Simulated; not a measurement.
# Al₂H (doublet): PBE, r2SCAN, PBE0, B3LYP over a scan of the angle Al2–Al1–H3, cc-pVTZ, part 2 of 3

Gaussian basis; cc-pVTZ, all electrons in the functionals. The steps go on from the part before.

### 13 r2SCAN, 143.7°

Input file in.yaml:

```yaml
crystal:
  periodic: [false, false, false]
  atoms:
    - {symbol: Al, position_ang: [-0.446094, 0.000000, 0.335027]}
    - {symbol: Al, position_ang: [0.387788, 0.000000, -2.208718]}
    - {symbol: H, position_ang: [0.058306, 0.000000, 1.873691]}
basis:
  gaussian: {orbitals: cc-pVTZ}
magnetization: {spin_polarized: true, initial_magnetization: 1}
hamiltonian: {xc: {name: r2SCAN}}
output: {forces: true}
```

Command:

```
$ dft run in.yaml --threads 1 --pin off --events-out ev --progress --plain --max-ram 2502MiB
```

Standard output:

```text
Functional definition: r2SCAN
  name "r2SCAN"
  cite "Furness, Kaplan, Ning, Perdew & Sun, J. Phys. Chem. Lett. 11, 8208 (2020) doi:10.1021/acs.jpclett.0c02405"
  cite "Furness, Kaplan, Ning, Perdew & Sun, J. Phys. Chem. Lett. 11, 9248 (2020) doi:10.1021/acs.jpclett.0c03077"
  parent r2scan
  parameter k0 = 0.174
  parameter k1 = 0.065
  parameter a1 = 4.9479
  exchange = r2scan_x(k0 = k0, k1 = k1, a1 = a1)
  correlation = r2scan_c
606 factors; their error is unknown
mean field evaluation 1: about -13205.7216 eV, gradient 7.7e0 eV
mean field evaluation 2: about -13205.3907 eV, gradient 8.1e0 eV
mean field evaluation 4: about -13206.3876 eV, gradient 7.9e-1 eV
mean field evaluation 8: about -13206.4011 eV, gradient 9.2e-2 eV
mean field evaluation 16: about -13206.3900 eV, gradient 5.9e-4 eV
mean field evaluation 32: about -13206.3939 eV, gradient 3.2e-3 eV
mean field evaluation 64: about -13206.3900 eV, gradient 1.2e-6 eV
mean field evaluation 96: about -13204.3781 eV, gradient 4.1e0 eV
mean field evaluation 128: about -13206.3880 eV, gradient 2.9e-6 eV
mean field evaluation 160: about -13206.3935 eV, gradient 4.4e-2 eV
mean field evaluation 192: about -13206.3901 eV, gradient 6.3e-2 eV
mean field -13206.39394521 eV, -485.3260258710 hartree, gradient 2.2e-8 eV, S^2 0.924433; 17 other end points of the search recorded, 0 dependent functions left out
the calculation of the forces begins
reference -13206.39396121 eV, -485.3260264592 hartree; 14, 13 occupied and 68, 69 virtual orbitals, 606 factors
Total energy: -13206.39396121 eV, -485.3260264592 hartree
Atom 0 at    -0.446094     0.000000     0.335027 Å, force     0.063850     0.000000    -0.035267 eV/Å
Atom 1 at     0.387788     0.000000    -2.208718 Å, force    -0.030105    -0.000000     0.020841 eV/Å
Atom 2 at     0.058306     0.000000     1.873691 Å, force    -0.033745    -0.000000     0.014426 eV/Å
Dipole moment:    -0.021614     0.041181    -0.015997 e Å
```

Run time: 60 s. Hardware: 1 thread of Intel Xeon Platinum 8259CL at 2.50GHz, shared host.

From the report: ⟨S²⟩ of the determinant 0.924 (pure doublet: 0.75).

### 14 r2SCAN, 156.5°

Input file in.yaml:

```yaml
crystal:
  periodic: [false, false, false]
  atoms:
    - {symbol: Al, position_ang: [-0.291626, 0.000000, 0.345181]}
    - {symbol: Al, position_ang: [0.253510, 0.000000, -2.275663]}
    - {symbol: H, position_ang: [0.038116, 0.000000, 1.930481]}
basis:
  gaussian: {orbitals: cc-pVTZ}
magnetization: {spin_polarized: true, initial_magnetization: 1}
hamiltonian: {xc: {name: r2SCAN}}
output: {forces: true}
```

Same command.

Standard output:

```text
Functional definition: r2SCAN
  name "r2SCAN"
  cite "Furness, Kaplan, Ning, Perdew & Sun, J. Phys. Chem. Lett. 11, 8208 (2020) doi:10.1021/acs.jpclett.0c02405"
  cite "Furness, Kaplan, Ning, Perdew & Sun, J. Phys. Chem. Lett. 11, 9248 (2020) doi:10.1021/acs.jpclett.0c03077"
  parent r2scan
  parameter k0 = 0.174
  parameter k1 = 0.065
  parameter a1 = 4.9479
  exchange = r2scan_x(k0 = k0, k1 = k1, a1 = a1)
  correlation = r2scan_c
606 factors; their error is unknown
mean field evaluation 1: about -13205.7938 eV, gradient 7.5e0 eV
mean field evaluation 2: about -13205.6642 eV, gradient 7.0e0 eV
mean field evaluation 4: about -13206.4000 eV, gradient 6.3e-1 eV
mean field evaluation 8: about -13206.4076 eV, gradient 6.9e-2 eV
mean field evaluation 16: about -13206.3961 eV, gradient 2.2e-4 eV
mean field evaluation 32: about -13206.4034 eV, gradient 2.4e-3 eV
mean field evaluation 64: about -13206.3967 eV, gradient 5.6e-1 eV
mean field evaluation 96: about -13205.4758 eV, gradient 3.5e-2 eV
mean field evaluation 128: about -13206.1557 eV, gradient 2.9e0 eV
mean field evaluation 160: about -13206.4011 eV, gradient 2.7e-1 eV
mean field evaluation 192: about -13206.3294 eV, gradient 1.8e0 eV
mean field evaluation 224: about -13206.4025 eV, gradient 2.7e-3 eV
mean field evaluation 256: about -13206.2331 eV, gradient 2.7e0 eV
mean field -13206.40342354 eV, -485.3263741934 hartree, gradient 1.2e-9 eV, S^2 0.947649; 14 other end points of the search recorded, 0 dependent functions left out
the calculation of the forces begins
reference -13206.40343954 eV, -485.3263747815 hartree; 14, 13 occupied and 68, 69 virtual orbitals, 606 factors
Total energy: -13206.40343954 eV, -485.3263747815 hartree
Atom 0 at    -0.291626     0.000000     0.345181 Å, force     0.051765     0.000000    -0.098884 eV/Å
Atom 1 at     0.253510     0.000000    -2.275663 Å, force    -0.032624    -0.000000     0.104703 eV/Å
Atom 2 at     0.038116     0.000000     1.930481 Å, force    -0.019141    -0.000000    -0.005819 eV/Å
Dipole moment:    -0.031323     0.038006     0.015166 e Å
```

Wall time 1.9 min (1 thread of Intel Xeon Platinum 8259CL at 2.50GHz, shared host).

From the report: ⟨S²⟩ of the determinant 0.948 (pure doublet: 0.75).

### 15 r2SCAN, 180.0°

Input file in.yaml:

```yaml
crystal:
  periodic: [false, false, false]
  atoms:
    - {symbol: Al, position_ang: [0.000000, 0.000000, 0.352569]}
    - {symbol: Al, position_ang: [0.000000, 0.000000, -2.324369]}
    - {symbol: H, position_ang: [0.000000, 0.000000, 1.971799]}
basis:
  gaussian: {orbitals: cc-pVTZ}
magnetization: {spin_polarized: true, initial_magnetization: 1}
hamiltonian: {xc: {name: r2SCAN}}
```

Launched as before.

Standard output (excerpt; [...] marks lines left out):

```text
Functional definition: r2SCAN
  name "r2SCAN"
  cite "Furness, Kaplan, Ning, Perdew & Sun, J. Phys. Chem. Lett. 11, 8208 (2020) doi:10.1021/acs.jpclett.0c02405"
  cite "Furness, Kaplan, Ning, Perdew & Sun, J. Phys. Chem. Lett. 11, 9248 (2020) doi:10.1021/acs.jpclett.0c03077"
  parent r2scan
[...]
606 factors; their error is unknown
[...]
mean field -13206.40805876 eV, -485.3265445346 hartree, gradient 2.3e-5 eV, S^2 0.969791; 11 other end points of the search recorded, 0 dependent functions left out
reference -13206.40807488 eV, -485.3265451270 hartree; 14, 13 occupied and 68, 69 virtual orbitals, 606 factors
Total energy: -13206.40807488 eV, -485.3265451270 hartree
```

Wall time 23 s (1 thread of Intel Xeon Platinum 8259CL at 2.50GHz, shared host).

From the report: ⟨S²⟩ of the determinant 0.970 (pure doublet: 0.75).

### 16 PBE0, 69.8°

Input file in.yaml:

```yaml
crystal:
  periodic: [false, false, false]
  atoms:
    - {symbol: Al, position_ang: [-1.101970, 0.000000, 0.734771]}
    - {symbol: Al, position_ang: [1.093526, 0.000000, -0.796828]}
    - {symbol: H, position_ang: [0.226045, 0.000000, 1.661207]}
basis:
  gaussian: {orbitals: cc-pVTZ}
magnetization: {spin_polarized: true, initial_magnetization: 1}
hamiltonian: {xc: {name: PBE0}}
output: {forces: true, orbitals: {seedname: orbitals}}
```

Launched as before.

Standard output (excerpt; [...] marks lines left out):

```text
Functional definition: PBE0
  name "PBE0"
  cite "Adamo & Barone, J. Chem. Phys. 110, 6158 (1999) doi:10.1063/1.478522"
  cite "Perdew, Burke & Ernzerhof, Phys. Rev. Lett. 77, 3865 (1996) doi:10.1103/PhysRevLett.77.3865"
  parent pbe
[...]
630 factors; their error is unknown
[...]
mean field -13201.72471527 eV, -485.1544348357 hartree, gradient 5.8e-6 eV, S^2 0.769757; 7 other end points of the search recorded, 0 dependent functions left out
[...]
reference -13201.72473956 eV, -485.1544357284 hartree; 14, 13 occupied and 68, 69 virtual orbitals, 630 factors
Total energy: -13201.72473956 eV, -485.1544357284 hartree
Atom 0 at    -1.101970     0.000000     0.734771 Å, force    -0.937449     0.000000    -0.424733 eV/Å
Atom 1 at     1.093526     0.000000    -0.796828 Å, force     0.074635     0.000000     0.139459 eV/Å
Atom 2 at     0.226045     0.000000     1.661207 Å, force     0.862814     0.000000     0.285274 eV/Å
Dipole moment:     0.225230    -0.000000    -0.228232 e Å
```

Wall time 16 s (1 thread of Intel Xeon Platinum 8259CL at 2.50GHz, shared host).

From the report: ⟨S²⟩ of the determinant 0.770 (pure doublet: 0.75).

Orbitals, density, ELF and potential are computed afterwards from the orbital file.

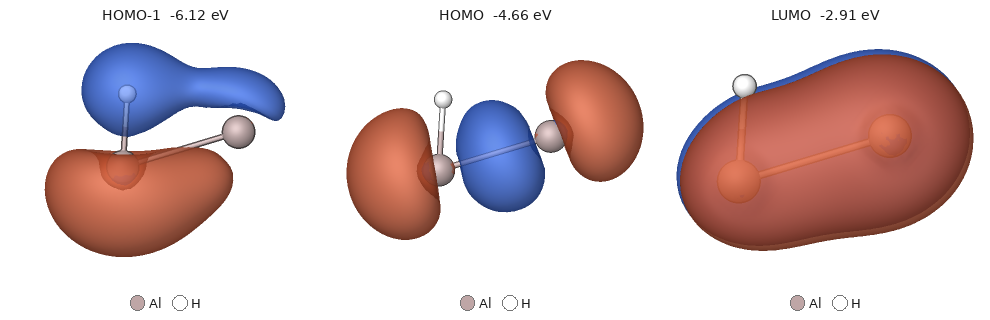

Frontier orbitals at PBE0/cc-pVTZ (alpha spin); each surface holds 70 % of the orbital's density, blue and red mark the sign.

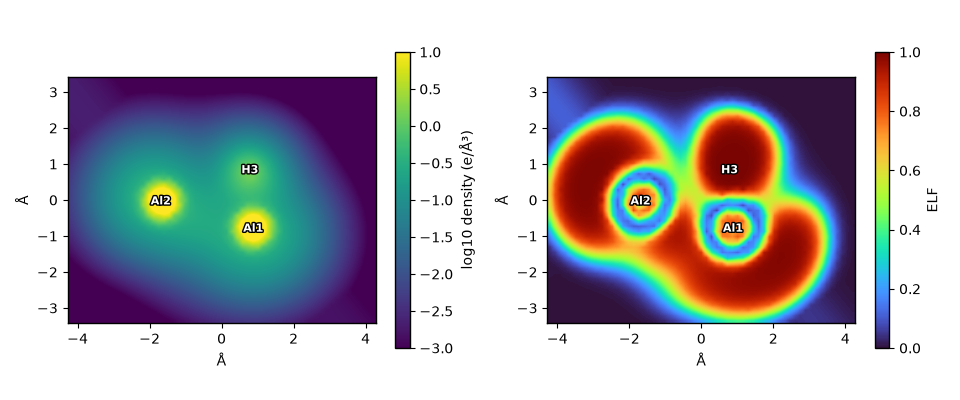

Density (left) and ELF (right) in a plane through or near 3 of the atoms.

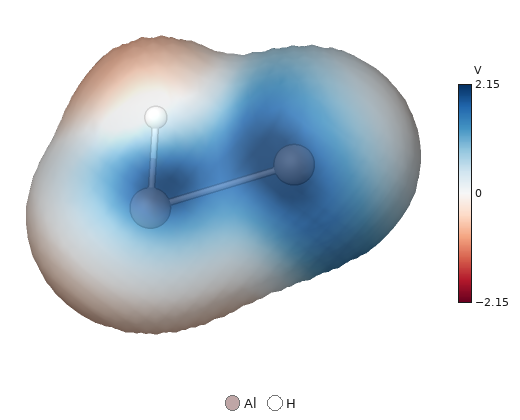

The potential that a unit positive charge feels on the 0.002 e/bohr³ surface, from -0.70 to 2.15 V.

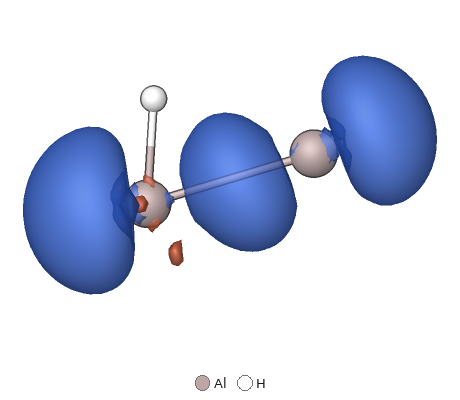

Spin density at ±0.02 e/Å³ (alpha excess blue, beta excess red).

### 17 PBE0, 85.5°

Input file in.yaml:

```yaml
crystal:
  periodic: [false, false, false]
  atoms:
    - {symbol: Al, position_ang: [-0.986648, 0.000000, 0.871741]}
    - {symbol: Al, position_ang: [0.979088, 0.000000, -0.945366]}
    - {symbol: H, position_ang: [0.202389, 0.000000, 1.970876]}
basis:
  gaussian: {orbitals: cc-pVTZ}
magnetization: {spin_polarized: true, initial_magnetization: 1}
hamiltonian: {xc: {name: PBE0}}
output: {orbitals: {seedname: orbitals}}
```

Launched as before.

Standard output (excerpt; [...] marks lines left out):

```text
Functional definition: PBE0
  name "PBE0"
  cite "Adamo & Barone, J. Chem. Phys. 110, 6158 (1999) doi:10.1063/1.478522"
  cite "Perdew, Burke & Ernzerhof, Phys. Rev. Lett. 77, 3865 (1996) doi:10.1103/PhysRevLett.77.3865"
  parent pbe
[...]
630 factors; their error is unknown
[...]
mean field -13201.67320079 eV, -485.1525417136 hartree, gradient 8.9e-6 eV, S^2 0.783158; 7 other end points of the search recorded, 0 dependent functions left out
reference -13201.67322575 eV, -485.1525426310 hartree; 14, 13 occupied and 68, 69 virtual orbitals, 630 factors
Total energy: -13201.67322575 eV, -485.1525426310 hartree
```

It took 9.5 s on 1 thread of Intel Xeon Platinum 8259CL at 2.50GHz, shared host.

From the report: ⟨S²⟩ of the determinant 0.783 (pure doublet: 0.75).

Orbitals, density, ELF and potential are computed afterwards from the orbital file.

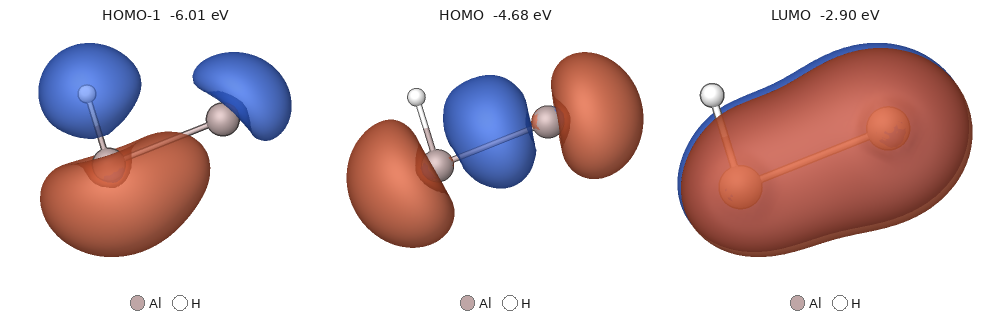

Frontier orbitals at PBE0/cc-pVTZ (alpha spin); each surface holds 70 % of the orbital's density, blue and red mark the sign.

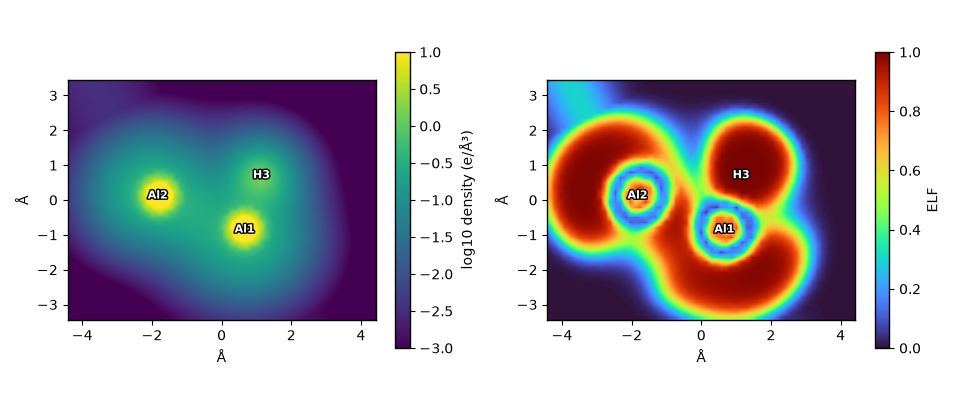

Density (left) and ELF (right) in a plane through or near 3 of the atoms.

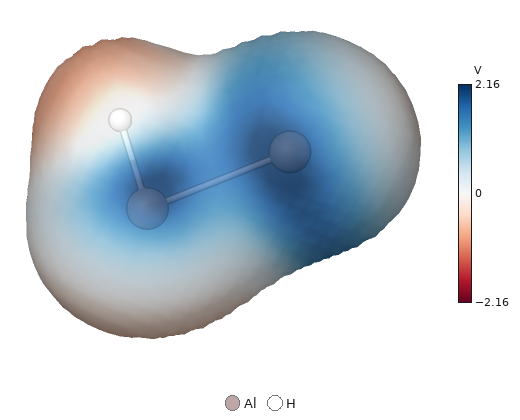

Electrostatic potential on the surface of density 0.002 e/bohr³; red is low, blue high. It runs from -0.83 to 2.16 V.

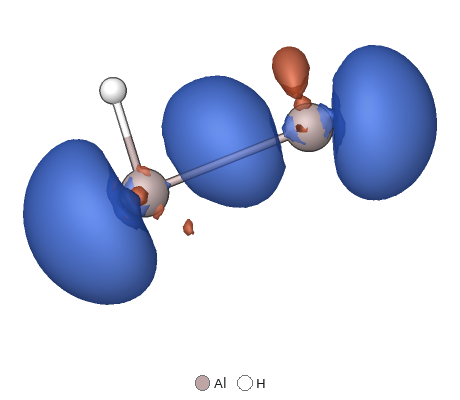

Spin density at ±0.02 e/Å³ (alpha excess blue, beta excess red).

### 18 PBE0, 107.6°

Input file in.yaml:

```yaml
crystal:
  periodic: [false, false, false]
  atoms:
    - {symbol: Al, position_ang: [-0.793548, 0.000000, 1.036328]}
    - {symbol: Al, position_ang: [0.787467, 0.000000, -1.123854]}
    - {symbol: H, position_ang: [0.162779, 0.000000, 2.342983]}
basis:
  gaussian: {orbitals: cc-pVTZ}
magnetization: {spin_polarized: true, initial_magnetization: 1}
hamiltonian: {xc: {name: PBE0}}
output: {orbitals: {seedname: orbitals}}
```

The command is unchanged.

Standard output (excerpt; [...] marks lines left out):

```text
Functional definition: PBE0
  name "PBE0"
  cite "Adamo & Barone, J. Chem. Phys. 110, 6158 (1999) doi:10.1063/1.478522"
  cite "Perdew, Burke & Ernzerhof, Phys. Rev. Lett. 77, 3865 (1996) doi:10.1103/PhysRevLett.77.3865"
  parent pbe
[...]
630 factors; their error is unknown
[...]
mean field -13201.73233016 eV, -485.1547146778 hartree, gradient 7.9e-6 eV, S^2 0.809149; 7 other end points of the search recorded, 0 dependent functions left out
reference -13201.73235595 eV, -485.1547156255 hartree; 14, 13 occupied and 68, 69 virtual orbitals, 630 factors
Total energy: -13201.73235595 eV, -485.1547156255 hartree
```

Wall time 13 s (1 thread of Intel Xeon Platinum 8259CL at 2.50GHz, shared host).

From the report: ⟨S²⟩ of the determinant 0.809 (pure doublet: 0.75).

### 19 PBE0, 125.4°

Input file in.yaml:

```yaml
crystal:
  periodic: [false, false, false]
  atoms:
    - {symbol: Al, position_ang: [-0.616249, 0.000000, 1.141195]}
    - {symbol: Al, position_ang: [0.611527, 0.000000, -1.237578]}
    - {symbol: H, position_ang: [0.126410, 0.000000, 2.580071]}
basis:
  gaussian: {orbitals: cc-pVTZ}
magnetization: {spin_polarized: true, initial_magnetization: 1}
hamiltonian: {xc: {name: PBE0}}
output: {orbitals: {seedname: orbitals}}
```

The command is unchanged.

Standard output (excerpt; [...] marks lines left out):

```text
Functional definition: PBE0
  name "PBE0"
  cite "Adamo & Barone, J. Chem. Phys. 110, 6158 (1999) doi:10.1063/1.478522"
  cite "Perdew, Burke & Ernzerhof, Phys. Rev. Lett. 77, 3865 (1996) doi:10.1103/PhysRevLett.77.3865"
  parent pbe
[...]
630 factors; their error is unknown
[...]
mean field -13201.78952697 eV, -485.1568166219 hartree, gradient 8.5e-6 eV, S^2 0.807791; 7 other end points of the search recorded, 0 dependent functions left out
reference -13201.78955318 eV, -485.1568175852 hartree; 14, 13 occupied and 68, 69 virtual orbitals, 630 factors
Total energy: -13201.78955318 eV, -485.1568175852 hartree
```

It took 10 s on 1 thread of Intel Xeon Platinum 8259CL at 2.50GHz, shared host.

From the report: ⟨S²⟩ of the determinant 0.808 (pure doublet: 0.75).

### 20 PBE0, 143.7°

Input file in.yaml:

```yaml
crystal:
  periodic: [false, false, false]
  atoms:
    - {symbol: Al, position_ang: [-0.446094, 0.000000, 0.335027]}
    - {symbol: Al, position_ang: [0.387788, 0.000000, -2.208718]}
    - {symbol: H, position_ang: [0.058306, 0.000000, 1.873691]}
basis:
  gaussian: {orbitals: cc-pVTZ}
magnetization: {spin_polarized: true, initial_magnetization: 1}
hamiltonian: {xc: {name: PBE0}}
output: {forces: true, orbitals: {seedname: orbitals}}
```

Same command.

Standard output (excerpt; [...] marks lines left out):

```text
Functional definition: PBE0
  name "PBE0"
  cite "Adamo & Barone, J. Chem. Phys. 110, 6158 (1999) doi:10.1063/1.478522"
  cite "Perdew, Burke & Ernzerhof, Phys. Rev. Lett. 77, 3865 (1996) doi:10.1103/PhysRevLett.77.3865"
  parent pbe
[...]
630 factors; their error is unknown
[...]
mean field -13201.82064025 eV, -485.1579600138 hartree, gradient 5.7e-6 eV, S^2 0.789127; 7 other end points of the search recorded, 0 dependent functions left out
[...]
reference -13201.82066708 eV, -485.1579609997 hartree; 14, 13 occupied and 68, 69 virtual orbitals, 630 factors
Total energy: -13201.82066708 eV, -485.1579609997 hartree
Atom 0 at    -0.446094     0.000000     0.335027 Å, force     0.010600     0.000000     0.038088 eV/Å
Atom 1 at     0.387788     0.000000    -2.208718 Å, force     0.007834    -0.000000    -0.088266 eV/Å
Atom 2 at     0.058306     0.000000     1.873691 Å, force    -0.018435    -0.000000     0.050177 eV/Å
Dipole moment:     0.005607     0.000000    -0.023187 e Å
```

Run time: 12 s. Hardware: 1 thread of Intel Xeon Platinum 8259CL at 2.50GHz, shared host.

From the report: ⟨S²⟩ of the determinant 0.789 (pure doublet: 0.75).

(Part 2 of 3 ends here.)
